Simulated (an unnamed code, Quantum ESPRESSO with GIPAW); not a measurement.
# Na2SO4 (Thenardite): NMR parameters from first principles, part 2 of 2

Wanted: NMR shieldings and quadrupolar couplings for each site of Na2SO4 (Thenardite).

What was measured: 23Na quadrupolar coupling 2.6 MHz and 23Na asymmetry η_Q 0.6, in “Improved Magnetization Transfers among Quadrupolar Nuclei in Two-Dimensional Homonuclear Correlation NMR Experiments Applied to Inorganic Network Structures” (2020; PMC7024165), quoting earlier work. Signs of C_Q are not measured.

Quantum ESPRESSO with GIPAW; PBEsol.

So far. Step 3 (Magnetic response): In this run the largest span is that of O (site symmetry 1), with principal values 34.8, 43.5 and 170.0 ppm. On O the most shielded direction lies along its short bond to S: a field along the bond can't mix the bonding orbital with those across it, so the paramagnetic term is smallest there.

## 4. Electric field gradients

Level of this step: DFT, PBEsol, plane-wave PAW, default files, scalar-relativistic, field gradients (unnamed code).

23Na, 17O and 33S have a quadrupole moment, which couples to the field gradient and broadens the lines. The gradient is a property of the ground-state density and needs no response; it is taken from a second code that counts the whole PAW charge. C_Q = eQV_zz/h, with Q = 0.104 barn for 23Na, -0.02558 barn for 17O, -0.0694 barn for 33S.

This step: DFT, PBEsol, plane-wave PAW, default files (PAW set soft_2), scalar-relativistic, field gradients (unnamed code), on the same atoms.

input.yaml reads:

```yaml
crystal:
  lattice:
    - [0.0, 4.9145, 6.151]
    - [2.934, 0.0, 6.151]
    - [2.934, 4.9145, 0.0]
  atoms:
    - { symbol: S, position: [0.5, 0.5, 0.5] }
    - { symbol: S, position: [0.75, 0.75, 0.75] }
    - { symbol: Na, position: [0.1855407905, 0.8144592095, 0.1855407905] }
    - { symbol: Na, position: [0.8144592095, 0.1855407905, 0.8144592095] }
    - { symbol: Na, position: [0.0644592095, 0.4355407905, 0.0644592095] }
    - { symbol: Na, position: [0.4355407905, 0.0644592095, 0.4355407905] }
    - { symbol: O, position: [0.488488937, 0.374592102, 0.3321535399] }
    - { symbol: O, position: [0.8047654211, 0.3321535399, 0.374592102] }
    - { symbol: O, position: [0.3321535399, 0.8047654211, 0.488488937] }
    - { symbol: O, position: [0.374592102, 0.488488937, 0.8047654211] }
    - { symbol: O, position: [0.761511063, 0.875407898, 0.9178464601] }
    - { symbol: O, position: [0.4452345789, 0.9178464601, 0.875407898] }
    - { symbol: O, position: [0.9178464601, 0.4452345789, 0.761511063] }
    - { symbol: O, position: [0.875407898, 0.761511063, 0.4452345789] }
kpoints:
  mp_grid: { grid: [4, 4, 4] }
scf:
  occupations: { method: fixed }
hamiltonian:
  xc: pbesol
output:
  forces: false
  stress: false
  efg: { quadrupole_moments_barn: { S: -0.0694, Na: 0.104, O: -0.02558 } }
```

On the command line:

```bash
$ dft run input.yaml --threads 8 --pin off --max-ram 16384MiB --backend cpu --events-out ev --progress --plain --runs-dir out
```

Output:

```text
[... set-up, SCF cycles and energies left out ...]
--- PAW observables at the nuclei: V_zz in 10²¹ V/m², potentials from the cell's mean, atoms counted from 1 ---
  atom   1  S  V_zz =    +0.315556   η = 0.5582   by run symmetry: allowed   C_q = -0.5295 MHz
  atom   2  S  V_zz =    +0.315556   η = 0.5582   by run symmetry: allowed   C_q = -0.5295 MHz
  atom   3  Na V_zz =    -1.089870   η = 0.5073   by run symmetry: allowed   C_q = -2.7407 MHz
  atom   4  Na V_zz =    -1.089870   η = 0.5073   by run symmetry: allowed   C_q = -2.7407 MHz
  atom   5  Na V_zz =    -1.089870   η = 0.5073   by run symmetry: allowed   C_q = -2.7407 MHz
  atom   6  Na V_zz =    -1.089870   η = 0.5073   by run symmetry: allowed   C_q = -2.7407 MHz
  atom   7  O  V_zz =   +13.117591   η = 0.1040   by run symmetry: allowed   C_q = -8.1135 MHz
  atom   8  O  V_zz =   +13.117591   η = 0.1040   by run symmetry: allowed   C_q = -8.1135 MHz
  atom   9  O  V_zz =   +13.117591   η = 0.1040   by run symmetry: allowed   C_q = -8.1135 MHz
  atom  10  O  V_zz =   +13.117591   η = 0.1040   by run symmetry: allowed   C_q = -8.1135 MHz
  atom  11  O  V_zz =   +13.117591   η = 0.1040   by run symmetry: allowed   C_q = -8.1135 MHz
  atom  12  O  V_zz =   +13.117591   η = 0.1040   by run symmetry: allowed   C_q = -8.1135 MHz
  atom  13  O  V_zz =   +13.117591   η = 0.1040   by run symmetry: allowed   C_q = -8.1135 MHz
  atom  14  O  V_zz =   +13.117591   η = 0.1040   by run symmetry: allowed   C_q = -8.1135 MHz
[the lines on potentials at the nuclei are left out]
```

Elapsed: 1.5 s, on 8 threads of Arm Neoverse V2, shared host; peak memory 0.79 GiB; 8.9 s of CPU time.

The same from gipaw.x, job efg, which warns that it leaves out the neighbours' augmentation charge. V_zz in 10²¹ V/m²:

```tsv
site	unnamed code	gipaw.x	η_Q, first	η_Q, second
S	0.316	-0.241	0.56	0.61
Na	-1.090	-1.160	0.51	0.37
O	13.118	12.495	0.10	0.13
```

Among gradients over 0.05 the ratio is farthest from one on S, even in sign; the first column is used below.

Among nuclei of half-integer spin the second-order effect is largest for 17O on O (spin 5/2, C_Q -8.11 MHz): at 9.4 T it moves the centre of gravity of the MAS line by -135 ppm from δ_iso, and by a quarter of that at twice the field, by δ_Q = −(3/40)(C_Q/ν0)²(1 + η²/3)[I(I+1) − 3/4]/[I²(2I−1)²] × 10⁶ ppm with ν0 = 54.3 MHz.

## 5. NMR parameters by site

Covalently bonded atoms count as neighbours within 1.18 times the sum of their radii. Otherwise a cation's neighbours lie within 1.2 times its shortest bond (1.3 for large cations, each anion's radius taken off where they differ), and an anion's are the cations that count it.

```tsv
site	atom no.	atoms in cell	surroundings	bonds (Å)	σ_iso (ppm)	C_Q (MHz)	η_Q
S	1	2	SO4	1.492	96.2	-0.53	0.56
Na	3	4	NaO6	2.33 to 2.52	547.3	-2.74	0.51
O	7	8	non-bridging on S; 4 neighbours	1.49 to 2.52	82.8	-8.11	0.10
```

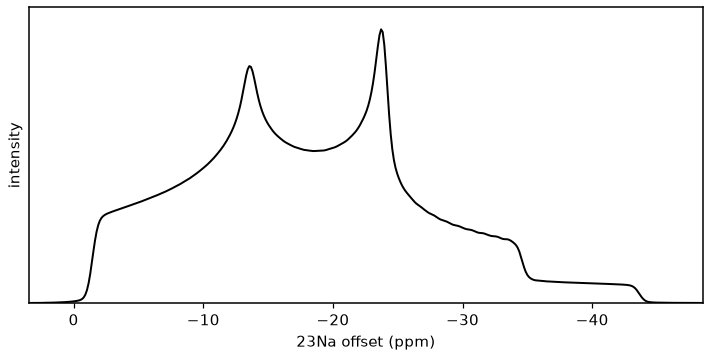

Simulated spectrum: 23Na fast MAS, 9.4 T (105.9 MHz), central transition to second order, lines broadened by 0.8 ppm; the axis counts ppm from the isotropic position of Na, as −Δσ; rigid lattice, with dipolar and J couplings and satellite transitions left out. Most prominent maxima (ppm: height): -13.6: 0.87, -23.7: 1.00.

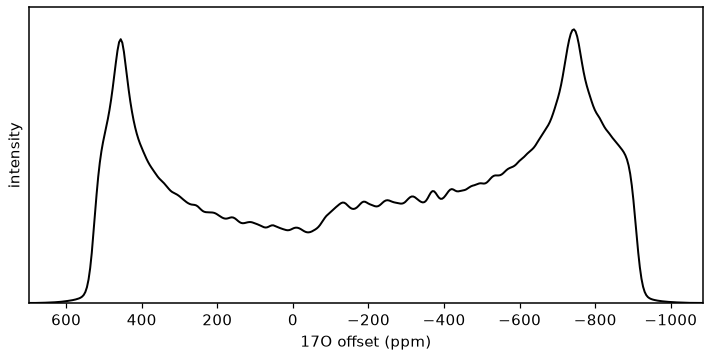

Simulated spectrum: 17O static powder, 7.05 T (40.7 MHz), central transition to second order, lines broadened by 29 ppm; the axis counts ppm from the isotropic position of O, as −Δσ; rigid lattice, with dipolar and J couplings and satellite transitions left out. Most prominent maxima (ppm: height): 456: 0.96, -744: 1.00.

## 6. What the settings change

Each row names what was changed: the structure as given shows what the relaxation did.

Changes of σ_iso (ppm) against the run above (PBEsol, cutoffs 75 and 450 Ry, mesh 3×3×3).

```tsv
run	f-sum miss	S	Na	O
structure as given	0.012	+12.4	+1.3	+10.8
```

## 7. Against experiment

```tsv
quantity	site	measured	calculated	difference
23Na quadrupolar coupling (MHz)	Na	2.6	2.74	+0.14
23Na asymmetry η_Q ()	Na	0.6	0.51	-0.09
```

## 8. Summary of results

| Item | Value |
| --- | --- |
| 23Na shielding without shape term | 547.3 ppm |
| 23Na size of C_Q | 2.74 MHz |
| 17O shielding without shape term | 82.8 ppm |
| 17O size of C_Q | 8.11 MHz |
| 33S shielding without shape term | 96.2 ppm |
| 33S size of C_Q | 0.53 MHz |

What this shows: 23Na has one site (NaO6), with isotropic shielding 547.3 ppm (shape term left out) and C_Q -2.74 MHz. A shift needs a reference, δ = σ_ref − σ, fixed on measured compounds; these shieldings lie outside the range that the measured compounds cover, so none is given. The couplings are off by up to 5.5 %, good for this level of theory. A finer mesh and a higher cutoff were not carried through on these files. In PBE checks against another PAW code, field gradients made this way came out 2 to 6 % larger on O (three silicas and corundum) and 10 % smaller on Al (corundum alone). This build of gipaw.x prints that it is not audited and that its numbers are no references by themselves. It also reports spline_ps as false although the input sets it; why was not traced. pw.x warned of eigenvalues not converged in some cycles of 1 ground-state run, which then met the threshold.

[Banner, clock, file and message-heading lines were taken out of the pw.x and gipaw.x logs.]

[Logs are printed without paths, hosts, clocks, repeated set-up lines and the standing remarks that a program may print on its own settings, such as how far it seeks lower states.]

[Hosts, paths, dates, database ids (printed as entryN), source tags and the programs' standing remarks are cut or masked in the printed files.]

[Where no reference line passes its bar on scatter, no shift is given, so a measured shift of this compound may stand uncompared.]

[This study's Quantum ESPRESSO runs used a patched development version (8.0dev).]
